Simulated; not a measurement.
# How the lattice of Tl takes up heat

Tl (space group P6₃/mmc, No. 194), a = 3.505 Å and c = 5.566 Å. The phonons behind the curve were computed with PBE+D3(BJ) by density-functional perturbation theory on 3 × 3 × 2 wavevectors (a plane-wave cutoff of 420 eV and 18 × 18 × 10 k-points), at the computed lattice constants.

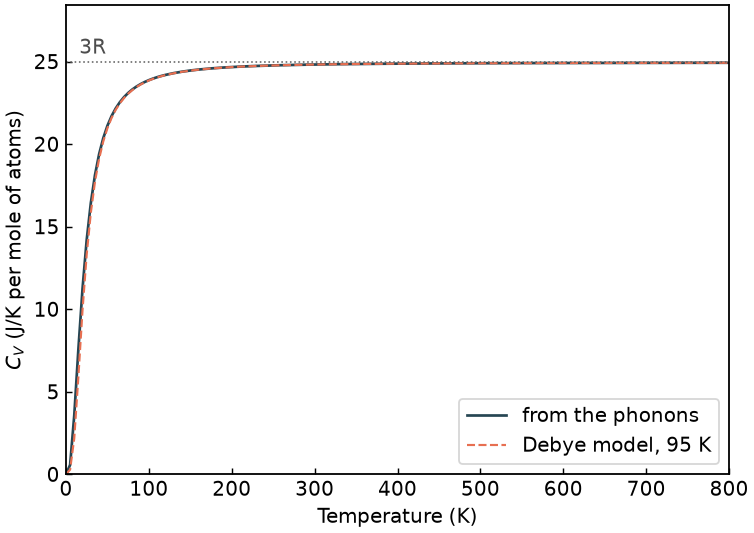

At 300 K the heat capacity is 24.8 J/K per mole of atoms, 99 % of the classical 3R = 24.9. It passes half of the classical value at 22 K. The highest phonon frequency is 88 cm⁻¹, which corresponds to 126 K: far below that temperature the stiffest modes are hardly excited. The dashed line is a Debye model with 95 K, taken from the second moment of the spectrum. It departs most near 15 K, where it is 1.7 J/K lower than the sum over the computed modes. All of this is harmonic, at constant volume.

The run (DFPT phonons, PBE+D3(BJ), Tl, 2 atoms, k-mesh 18×18×10, cutoff 420 eV, q-mesh 3×3×2) took 8.7 min on 4 threads of AMD EPYC (Zen 3), shared host.
